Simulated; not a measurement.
## Al2O3 (R-3c): H_i (bond centre, by O), q = −1

How does the lattice of Al2O3 (R-3c) respond to H_i (bond centre, by O) at charge −1, and which states lie at the filling edge? The model is a cell of 80 host atoms with 1 H put in.

Method: plane-wave PAW DFT, PBE; relaxation and single points of a defect supercell at fixed charge in a uniform background.

## (1) Starting point

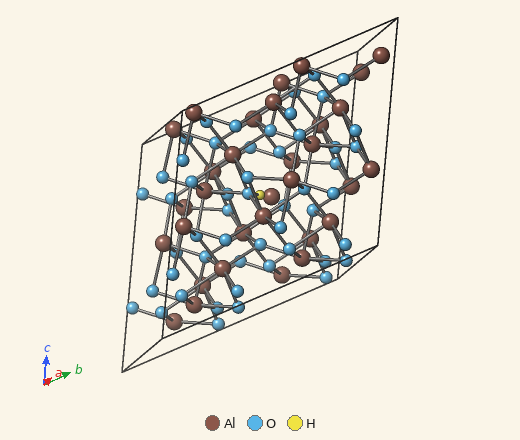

The starting structure, seen slightly off an axis (aluminium brown, oxygen blue, hydrogen yellow). Some periodic images of atoms are drawn too.

The cell holds 81 atoms: 32 Al, 48 O and 1 H. Its edges and angles: a = 10.361 Å, b = 10.361 Å, c = 10.361 Å, α = 55.3°, β = 55.3°, γ = 55.3°. It derives from Al2O3 (space group R-3c). Nearest the centre at fractional (0.526, 0.352, 0.449): H81 at 0.00 Å, Al2 at 0.94 Å, O49 at 0.94 Å, O18 at 2.15 Å, O47 at 2.21 Å, O20 at 2.25 Å, O26 at 2.25 Å, Al53 at 2.25 Å. The cell carries charge −1.

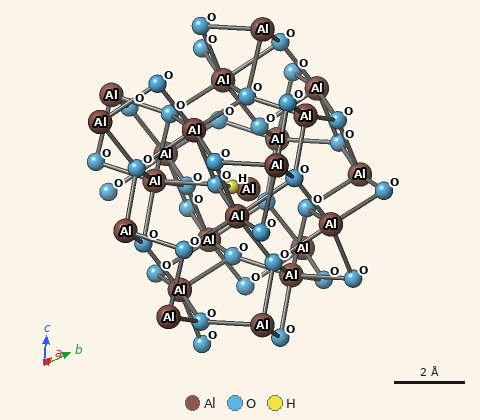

The atoms within 5 Å of the centre.

Screening for the image-charge correction: ε∞ = (3.29, 3.29, 3.26), ε0 = (9.66, 9.66, 11.75), from a response run on this crystal (DFPT, PBEsol) at that run's own cell.

The cell's shortest repeat is 9.6 Å.

## (2) Relaxation, PBE

Each atom starts 0.05 Å or so off its site in a random direction. Forces are taken at the zone centre alone. The cell holds 1 electron more than the neutral one, with a uniform background that keeps it neutral on the whole.

Contents of qm1.relax_smeared/input.yaml:

```yaml
crystal:
  lattice:
    - [4.80788353, 2.77583285, 8.7484142]
    - [-4.80788353, 2.77583285, 8.7484142]
    - [0.0, -5.5516657, 8.7484142]
  atoms:
    - { symbol: Al, position: [0.32394385, 0.32394385, 0.32394385] }
    - { symbol: Al, position: [0.42605615, 0.42605615, 0.42605615] }
    - { symbol: Al, position: [0.07394385, 0.07394385, 0.07394385] }
    - { symbol: Al, position: [0.17605615, 0.17605615, 0.17605615] }
    - { symbol: O, position: [0.22192543, 0.02807457, 0.375] }
    - { symbol: O, position: [0.47192543, 0.125, 0.27807457] }
    - { symbol: O, position: [0.02807457, 0.375, 0.22192543] }
    - { symbol: O, position: [0.375, 0.22192543, 0.02807457] }
    - { symbol: O, position: [0.125, 0.27807457, 0.47192543] }
    - { symbol: O, position: [0.27807457, 0.47192543, 0.125] }
    - { symbol: Al, position: [0.32394385, 0.32394385, 0.82394385] }
    - { symbol: Al, position: [0.42605615, 0.42605615, 0.92605615] }
    - { symbol: Al, position: [0.07394385, 0.07394385, 0.57394385] }
    - { symbol: Al, position: [0.17605615, 0.17605615, 0.67605615] }
    - { symbol: O, position: [0.22192543, 0.02807457, 0.875] }
    - { symbol: O, position: [0.47192543, 0.125, 0.77807457] }
    - { symbol: O, position: [0.02807457, 0.375, 0.72192543] }
    - { symbol: O, position: [0.375, 0.22192543, 0.52807457] }
    - { symbol: O, position: [0.125, 0.27807457, 0.97192543] }
    - { symbol: O, position: [0.27807457, 0.47192543, 0.625] }
    - { symbol: Al, position: [0.32394385, 0.82394385, 0.32394385] }
    - { symbol: Al, position: [0.42605615, 0.92605615, 0.42605615] }
    - { symbol: Al, position: [0.07394385, 0.57394385, 0.07394385] }
    - { symbol: Al, position: [0.17605615, 0.67605615, 0.17605615] }
    - { symbol: O, position: [0.22192543, 0.52807457, 0.375] }
    - { symbol: O, position: [0.47192543, 0.625, 0.27807457] }
    - { symbol: O, position: [0.02807457, 0.875, 0.22192543] }
    - { symbol: O, position: [0.375, 0.72192543, 0.02807457] }
    - { symbol: O, position: [0.125, 0.77807457, 0.47192543] }
    - { symbol: O, position: [0.27807457, 0.97192543, 0.125] }
    - { symbol: Al, position: [0.32394385, 0.82394385, 0.82394385] }
    - { symbol: Al, position: [0.42605615, 0.92605615, 0.92605615] }
    - { symbol: Al, position: [0.07394385, 0.57394385, 0.57394385] }
    - { symbol: Al, position: [0.17605615, 0.67605615, 0.67605615] }
    - { symbol: O, position: [0.22192543, 0.52807457, 0.875] }
    - { symbol: O, position: [0.47192543, 0.625, 0.77807457] }
    - { symbol: O, position: [0.02807457, 0.875, 0.72192543] }
    - { symbol: O, position: [0.375, 0.72192543, 0.52807457] }
    - { symbol: O, position: [0.125, 0.77807457, 0.97192543] }
    - { symbol: O, position: [0.27807457, 0.97192543, 0.625] }
    - { symbol: Al, position: [0.82394385, 0.32394385, 0.32394385] }
    - { symbol: Al, position: [0.92605615, 0.42605615, 0.42605615] }
    - { symbol: Al, position: [0.57394385, 0.07394385, 0.07394385] }
    - { symbol: Al, position: [0.67605615, 0.17605615, 0.17605615] }
    - { symbol: O, position: [0.72192543, 0.02807457, 0.375] }
    - { symbol: O, position: [0.97192543, 0.125, 0.27807457] }
    - { symbol: O, position: [0.52807457, 0.375, 0.22192543] }
    - { symbol: O, position: [0.875, 0.22192543, 0.02807457] }
    - { symbol: O, position: [0.625, 0.27807457, 0.47192543] }
    - { symbol: O, position: [0.77807457, 0.47192543, 0.125] }
    - { symbol: Al, position: [0.82394385, 0.32394385, 0.82394385] }
    - { symbol: Al, position: [0.92605615, 0.42605615, 0.92605615] }
    - { symbol: Al, position: [0.57394385, 0.07394385, 0.57394385] }
    - { symbol: Al, position: [0.67605615, 0.17605615, 0.67605615] }
    - { symbol: O, position: [0.72192543, 0.02807457, 0.875] }
    - { symbol: O, position: [0.97192543, 0.125, 0.77807457] }
    - { symbol: O, position: [0.52807457, 0.375, 0.72192543] }
    - { symbol: O, position: [0.875, 0.22192543, 0.52807457] }
    - { symbol: O, position: [0.625, 0.27807457, 0.97192543] }
    - { symbol: O, position: [0.77807457, 0.47192543, 0.625] }
    - { symbol: Al, position: [0.82394385, 0.82394385, 0.32394385] }
    - { symbol: Al, position: [0.92605615, 0.92605615, 0.42605615] }
    - { symbol: Al, position: [0.57394385, 0.57394385, 0.07394385] }
    - { symbol: Al, position: [0.67605615, 0.67605615, 0.17605615] }
    - { symbol: O, position: [0.72192543, 0.52807457, 0.375] }
    - { symbol: O, position: [0.97192543, 0.625, 0.27807457] }
    - { symbol: O, position: [0.52807457, 0.875, 0.22192543] }
    - { symbol: O, position: [0.875, 0.72192543, 0.02807457] }
    - { symbol: O, position: [0.625, 0.77807457, 0.47192543] }
    - { symbol: O, position: [0.77807457, 0.97192543, 0.125] }
    - { symbol: Al, position: [0.82394385, 0.82394385, 0.82394385] }
    - { symbol: Al, position: [0.92605615, 0.92605615, 0.92605615] }
    - { symbol: Al, position: [0.57394385, 0.57394385, 0.57394385] }
    - { symbol: Al, position: [0.67605615, 0.67605615, 0.67605615] }
    - { symbol: O, position: [0.72192543, 0.52807457, 0.875] }
    - { symbol: O, position: [0.97192543, 0.625, 0.77807457] }
    - { symbol: O, position: [0.52807457, 0.875, 0.72192543] }
    - { symbol: O, position: [0.875, 0.72192543, 0.52807457] }
    - { symbol: O, position: [0.625, 0.77807457, 0.97192543] }
    - { symbol: O, position: [0.77807457, 0.97192543, 0.625] }
    - { symbol: H, position: [0.525524, 0.35206, 0.448988] }
  host:
    repeats: [2, 2, 2]
    atoms:
      - { symbol: Al, position: [0.64788771, 0.64788771, 0.64788771] }
      - { symbol: Al, position: [0.85211229, 0.85211229, 0.85211229] }
      # ... 8 more atoms of the perfect host
total_charge: -1
basis:
  ecutwfc: 420
  xc_grid: 2
hamiltonian:
  xc: pbe
  pseudopotentials: { kind: paw, paw: { folder: soft_1 } }
kpoints:
  mp_grid: { grid: [1, 1, 1] }
scf:
  occupations: { method: fermi_dirac, width: 0.01 }
  max_iter: 80
output:
  forces: true
  charged_corrections:
    epsilon: [3.29, 3.29, 3.26]
    static_epsilon: [9.66, 9.66, 11.75]
    defect_position: [0.525524, 0.35206, 0.448988]
relax:
  f_tol: 0.01
  max_steps: 80
  random_displacement: { amplitude: 0.05, seed: 3669 }
checkpoint:
  write: "../qm1.relax_smeared.run"
  compress: false
  write_wavefunctions: true
  write_every: 100000
```

The run is started by

```
dft run input.yaml --threads 4 --pin off --max-ram 7536MiB --backend cpu --events-out ev --progress --plain --runs-dir out
```

Numbers of over 12 decimals in the logs are rounded to 6 here.

Log:

```text
[... repeated set-up lines and file paths are left out, and long positions are rounded to six places ...]
Engine: dft, aarch64-unknown-linux-gnu
Pseudopotentials: kind: paw
Pseudopotential: Al, paw, valence charge 3, recommended cutoff 420 eV (normal), soft_1/Al.paw
Pseudopotential: O, paw, valence charge 6, recommended cutoff 420 eV (normal), soft_1/O.paw
Pseudopotential: H, paw, valence charge 1, recommended cutoff 420 eV (normal), soft_1/H.paw
Functional definition: PBE
  parameter kappa = 0.804
  parameter beta = 0.066725
  exchange = pbe_x(kappa = kappa, mu = beta*pi^2/3)
  correlation = pbe_c(beta = beta)
Crystal: 81 atoms, lattice volume = 700.532 Å³
Basis set: ecut = 420 eV, 13721 PW (Γ), exchange–correlation on 144×144×144 points (8 copies of the dense FFT grid, shifted against one another)
Bands: 274, of which v1, the nominal top of the filled ones, is band 193 counted from 1 (192 counted from 0)
Symmetry: 1 space group operations
k-points: 1
Non-local potential: Al, projectors of the file, l = 0: 2, l = 1: 2, l = 2: 1
Non-local potential: O, projectors of the file, l = 0: 2, l = 1: 2, l = 2: 1
Non-local potential: H, projectors of the file, l = 0: 2, l = 1: 1
PAW form: soft (Blöchl's): semilocal exchange-correlation on the pseudo side does not see the compensation charge
PAW one-centre angular grid: Al, 110 points (default); XC on 64 Gauss nodes
PAW one-centre angular grid: O, 110 points (default); XC on 64 Gauss nodes
PAW one-centre angular grid: H, 110 points (default); XC on 64 Gauss nodes
Initial density: superposition of atomic densities (chi_scale 0.1, normalization cell, long waves kept (reshape's long-wave potential 0.07 eV rms))
Initial wavefunctions: pseudopotential atomic-orbital guess
Functional: x = pbe(κ = 0.804, μ = 0.219515), c = pbe(β = 0.066725)
SCF iter   1: F=—  HF=-44570.150520 eV  |F-HF|=—  |Δ(HF+E_count)|=         —  Δρ=1.23e-1  dr2=1.00e2  ethr=3.10e-3  ⟨swp⟩=6.0  Hψ=1242  notcnv=0  defer=46
preconditioner: auto → Resta (q_TF=auto, 2.470 Å⁻¹)  ε∞=3.3  [insulator: Δε(μ)=1.469 eV  Ē_g=18.006 eV  σ=0.010 eV  W_gap=1.00  n_scr=174 (ndim 8)  ℏωp=27.5 eV  f_vac=0.000  D(μ)=0.00/eV (n_scr^D=0)  ε∞_Penn≈3.3]
SCF iter   2: F=—  HF=-44544.727711 eV  |F-HF|=—  |Δ(HF+E_count)|=    2.54e1  Δρ=4.22e-2  dr2=6.13e0  ethr=3.10e-3  ⟨swp⟩=3.0  Hψ=525  notcnv=0  defer=73
SCF iter   3: F=—  HF=-44543.893861 eV  |F-HF|=—  |Δ(HF+E_count)|=   8.34e-1  Δρ=2.12e-2  dr2=1.81e0  ethr=1.59e-3  ⟨swp⟩=2.0  Hψ=324  notcnv=0  defer=73
SCF iter   4: F=—  HF=-44543.834338 eV  |F-HF|=—  |Δ(HF+E_count)|=   5.95e-2  Δρ=3.83e-3  dr2=1.10e-1  ethr=4.69e-4  ⟨swp⟩=4.0  Hψ=411  notcnv=0  defer=73
SCF iter   5: F=—  HF=-44543.822787 eV  |F-HF|=—  |Δ(HF+E_count)|=   1.16e-2  Δρ=1.18e-3  dr2=5.60e-3  ethr=2.84e-5  ⟨swp⟩=6.0  Hψ=424  notcnv=0  defer=73
SCF iter   6: F=—  HF=-44543.828358 eV  |F-HF|=—  |Δ(HF+E_count)|=   5.57e-3  Δρ=3.09e-4  dr2=5.52e-4  ethr=1.45e-6  ⟨swp⟩=2.0  Hψ=517  notcnv=0  defer=73
SCF iter   7: F=—  HF=-44543.829244 eV  |F-HF|=—  |Δ(HF+E_count)|=   8.86e-4  Δρ=1.86e-4  dr2=1.87e-4  ethr=1.43e-7  ⟨swp⟩=2.0  Hψ=393  notcnv=0  defer=73
SCF iter   8: F=—  HF=-44543.829244 eV  |F-HF|=—  |Δ(HF+E_count)|=   5.02e-7  Δρ=2.98e-5  dr2=7.32e-6  ethr=4.83e-8  ⟨swp⟩=2.0  Hψ=390  notcnv=0  defer=73
SCF iter   9: F=-44543.829248 eV  HF=-44543.829249 eV  |F-HF|=3.45e-7  |Δ(HF+E_count)|=   5.20e-6  Δρ=1.26e-5  dr2=8.47e-7  ethr=6.48e-10  ⟨swp⟩=4.0  Hψ=857  notcnv=0
SCF 1 converged in 9 iterations: F = -44543.829248 eV  dr2 = 8.47e-7
  greatest PAW one-centre occupation: 0.886 electrons in one spin orbital (limit 2), on the O atom at site 48 (counted from 0), in its partial waves of l = 0
relax step   1: F+E_penalty+E_count = -44543.82924847 eV  Δ(F+E_penalty+E_count) = +0.000e0 eV  max|allowed force component| = 2.916e1 eV/Å  Δτ_max = 0.0000 Å  (9 SCF iters, dr2 threshold 2.50e-6 eV, accepted)
[... the SCF cycles and remarks between the steps are left out from here to the last step ...]
relax step   2: F+E_penalty+E_count = -44549.49205174 eV  Δ(F+E_penalty+E_count) = -5.663e0 eV  max|allowed force component| = 1.560e1 eV/Å  Δτ_max = 0.1063 Å  (6 SCF iters, dr2 threshold 1.00e-4 eV, accepted)
relax step   3: F+E_penalty+E_count = -44553.64079609 eV  Δ(F+E_penalty+E_count) = -4.149e0 eV  max|allowed force component| = 4.392e0 eV/Å  Δτ_max = 0.1973 Å  (6 SCF iters, dr2 threshold 1.00e-4 eV, accepted)
relax step   4: F+E_penalty+E_count = -44554.92600367 eV  Δ(F+E_penalty+E_count) = -1.285e0 eV  max|allowed force component| = 3.303e0 eV/Å  Δτ_max = 0.2000 Å  (6 SCF iters, dr2 threshold 1.00e-4 eV, accepted)
relax step   5: F+E_penalty+E_count = -44555.66655914 eV  Δ(F+E_penalty+E_count) = -7.406e-1 eV  max|allowed force component| = 3.128e0 eV/Å  Δτ_max = 0.1952 Å  (6 SCF iters, dr2 threshold 1.00e-4 eV, accepted)
relax step   6: F+E_penalty+E_count = -44556.43323262 eV  Δ(F+E_penalty+E_count) = -7.667e-1 eV  max|allowed force component| = 3.064e0 eV/Å  Δτ_max = 0.1949 Å  (6 SCF iters, dr2 threshold 1.00e-4 eV, accepted)
relax step   7: F+E_penalty+E_count = -44556.85512838 eV  Δ(F+E_penalty+E_count) = -4.219e-1 eV  max|allowed force component| = 7.994e-1 eV/Å  Δτ_max = 0.1949 Å  (5 SCF iters, dr2 threshold 1.00e-4 eV, accepted)
relax step   8: F+E_penalty+E_count = -44557.19474047 eV  Δ(F+E_penalty+E_count) = -3.396e-1 eV  max|allowed force component| = 8.477e-1 eV/Å  Δτ_max = 0.2000 Å  (5 SCF iters, dr2 threshold 4.35e-5 eV, accepted)
relax step   9: F+E_penalty+E_count = -44557.41417246 eV  Δ(F+E_penalty+E_count) = -2.194e-1 eV  max|allowed force component| = 8.263e-1 eV/Å  Δτ_max = 0.2000 Å  (5 SCF iters, dr2 threshold 4.89e-5 eV, accepted)
relax step  10: F+E_penalty+E_count = -44557.62591647 eV  Δ(F+E_penalty+E_count) = -2.117e-1 eV  max|allowed force component| = 9.229e-1 eV/Å  Δτ_max = 0.1905 Å  (5 SCF iters, dr2 threshold 1.00e-4 eV, accepted)
relax step  11: F+E_penalty+E_count = -44557.92159501 eV  Δ(F+E_penalty+E_count) = -2.957e-1 eV  max|allowed force component| = 1.082e0 eV/Å  Δτ_max = 0.1961 Å  (6 SCF iters, dr2 threshold 1.00e-4 eV, accepted)
relax step  12: F+E_penalty+E_count = -44558.23865277 eV  Δ(F+E_penalty+E_count) = -3.171e-1 eV  max|allowed force component| = 6.444e-1 eV/Å  Δτ_max = 0.1981 Å  (6 SCF iters, dr2 threshold 1.00e-4 eV, accepted)
relax step  13: F+E_penalty+E_count = -44558.36200287 eV  Δ(F+E_penalty+E_count) = -1.234e-1 eV  max|allowed force component| = 1.130e-1 eV/Å  Δτ_max = 0.0892 Å  (5 SCF iters, dr2 threshold 1.00e-4 eV, accepted)
relax step  14: F+E_penalty+E_count = -44558.36435934 eV  Δ(F+E_penalty+E_count) = -2.356e-3 eV  max|allowed force component| = 1.596e-2 eV/Å  Δτ_max = 0.0123 Å  (5 SCF iters, dr2 threshold 7.98e-7 eV, accepted)
SCF iter   1: F=—  HF=-44558.363976 eV  |F-HF|=—  |Δ(HF+E_count)|=         —  Δρ=9.76e-5  dr2=7.77e-5  ethr=1.18e-7  ⟨swp⟩=4.0  Hψ=643  notcnv=0  defer=77
SCF iter   2: F=—  HF=-44558.364466 eV  |F-HF|=—  |Δ(HF+E_count)|=   4.90e-4  Δρ=5.11e-5  dr2=2.08e-5  ethr=2.01e-8  ⟨swp⟩=2.0  Hψ=317  notcnv=0  defer=77
SCF iter   3: F=—  HF=-44558.364460 eV  |F-HF|=—  |Δ(HF+E_count)|=   5.96e-6  Δρ=1.65e-5  dr2=1.50e-6  ethr=5.40e-9  ⟨swp⟩=2.0  Hψ=342  notcnv=0  defer=77
SCF iter   4: F=—  HF=-44558.364460 eV  |F-HF|=—  |Δ(HF+E_count)|=   3.15e-7  Δρ=5.10e-6  dr2=1.44e-7  ethr=3.89e-10  ⟨swp⟩=2.0  Hψ=376  notcnv=0  defer=77
SCF iter   5: F=-44558.364460 eV  HF=-44558.364460 eV  |F-HF|=1.00e-9  |Δ(HF+E_count)|=   1.52e-8  Δρ=1.04e-6  dr2=6.60e-9  ethr=2.59e-11  ⟨swp⟩=4.0  Hψ=676  notcnv=0
SCF 15 converged in 5 iterations: F = -44558.364460 eV  dr2 = 6.60e-9
relax step  15: F+E_penalty+E_count = -44558.36445967 eV  Δ(F+E_penalty+E_count) = -1.003e-4 eV  max|allowed force component| = 2.210e-3 eV/Å  Δτ_max = 0.0015 Å  (5 SCF iters, accepted)
NSCF: frozen V_eff on 1 k-points
the band table was solved once a step of the walk had ended and its energy, with any forces and stress, was formed, with the checks that follow a solve (1287 applications of the Hamiltonian). They found nothing against the state; [...]
SCF converged after 5 iterations
Free energy (F): -44558.364460 eV
Harris-Foulkes:  -44558.364460 eV  (|F-HF|=1.00e-9)
Internal energy: -44558.364460 eV  (E = F + TS)
E sigma→0 (E₀):  -44558.364460 eV
Fermi energy:    11.657324 eV
--- Per-component energies (eV) ---
  E_band       = 441.430008
  E_kinetic    = 9132.319748
  E_local      = -15898.724894  (includes V_loc(G=0)·N_el)
  E_nonlocal   = 2806.483417
  E_hartree    = 6046.066435
  E_xc         = -4748.136577
  E_vxc        = -5462.070375  (∫ρ·V_xc dr)
  E_paw        = -22860.750315  (= ΣΔE_a)
  E_vpaw       = -2228.747633  (= ΣTr[D̂ρ^β])
  E_aug_tail   = 0.036811  (compensation charges beyond the density's cutoff)
  E_ewald      = -19035.659086
  E_smearing   = -0.000000  (= −TS)
  E_closure    = 0.000000  (closes the sum)
  E_deformation_potential = -18.183677  (in the stress; not in F)
  Σ components = -44558.364460   (vs F -44558.364460, Δ=0.00e0)
--- Forces (eV/Å), atoms counted from 1 ---
  atom   1  Al     0.00029098    -0.00104363     0.00005543
  atom   2  Al     0.00010082     0.00007894     0.00108776
  [... 15 atoms left out ...]
  atom  18  O     -0.00066458    -0.00049819    -0.00059075
  [... 1 atom left out ...]
  atom  20  O     -0.00025036     0.00089555     0.00008275
  [... 5 atoms left out ...]
  atom  26  O      0.00023859     0.00032720    -0.00071781
  [... 14 atoms left out ...]
  atom  41  Al    -0.00013202    -0.00020780    -0.00058749
  [... 5 atoms left out ...]
  atom  47  O      0.00017599     0.00007337    -0.00017694
  [... 1 atom left out ...]
  atom  49  O     -0.00142722    -0.00004094    -0.00024629
  [... 3 atoms left out ...]
  atom  53  Al    -0.00044957     0.00093410     0.00133603
  atom  54  Al     0.00004465     0.00040521    -0.00052595
  [... 26 atoms left out ...]
  atom  81  H      0.00110957    -0.00084701    -0.00035199
  max |Σ_I F_I| component: 1.21e-5 eV/Å
--- Charged-cell corrections in eV (Makov–Payne, q = -1.000 e, ε = [9.660, 9.660, 11.750]) ---
  F (periodic)     = -44558.364460  (uncorrected; the corrections below are reported, never added to it)
  E_corr1          = +0.227064  (monopole, q²α_M/2ε̄L, of the cell on which ε is isotropic)
  F Makov-Payne    = -44558.137396  (F + E_corr1; no measured alignment; for a localised charge, not one spread in a band: unchecked)
  no potential alignment in this run, which stands beside a crystal: run the host's input off dft write-host-input, and read the two finished runs by dft place-levels (neither reads a slab, a wire or a sheet, whose cell leaves a vacuum)
--- Band table (eV) ---
  k-point 0: bands = ["-11.6527", "-10.7113", "-10.7020", "-10.6080", [... 266 left out ...] "20.3189", "20.3190", "20.3355", "20.3357"]
--- Relaxed structure (15 steps of the walk, 15 accepted, 0 SCFs on fresh bases) ---
  F+E_penalty+E_count = -44558.36445967 eV   max|allowed force component| = 2.210e-3 eV/Å
  atoms:
    - { symbol: Al, position: [0.327690, 0.326071, 0.327286] }
    - { symbol: Al, position: [0.436384, 0.434754, 0.435987] }
    [... 15 atoms left out ...]
    - { symbol: O, position: [0.375120, 0.220719, 0.530171] }
    [... 1 atom left out ...]
    - { symbol: O, position: [0.261700, 0.467329, 0.638111] }
    [... 5 atoms left out ...]
    - { symbol: O, position: [0.468967, 0.636878, 0.261300] }
    [... 14 atoms left out ...]
    - { symbol: Al, position: [0.828046, 0.321651, 0.321735] }
    [... 5 atoms left out ...]
    - { symbol: O, position: [0.530571, 0.373493, 0.221941] }
    [... 1 atom left out ...]
    - { symbol: O, position: [0.638506, 0.260074, 0.468573] }
    [... 3 atoms left out ...]
    - { symbol: Al, position: [0.574171, 0.070904, 0.571925] }
    - { symbol: Al, position: [0.677863, 0.170324, 0.676328] }
    [... 26 atoms left out ...]
    - { symbol: H, position: [0.499979, 0.498410, 0.499586] }
```

It took 54 s on 4 threads of Arm Neoverse V2, shared host; peak memory 0.95 GiB; 3.3 min of CPU time.

(Part 1 of 2 ends here.)

[Logs are printed without paths, hosts, clocks, repeated set-up lines and the standing remarks that a program may print on its own settings, such as how far it seeks lower states.]

[Hosts, paths, dates, database ids (printed as entryN), source tags and the programs' standing remarks are cut or masked in the printed files.]

[A defect's name tells the site on which it was built; relaxed atoms can leave that site.]

[For some hosts the program warned that the k-mesh of the response run may be too coarse for force constants and the static dielectric constant; such warnings are not shown here.]
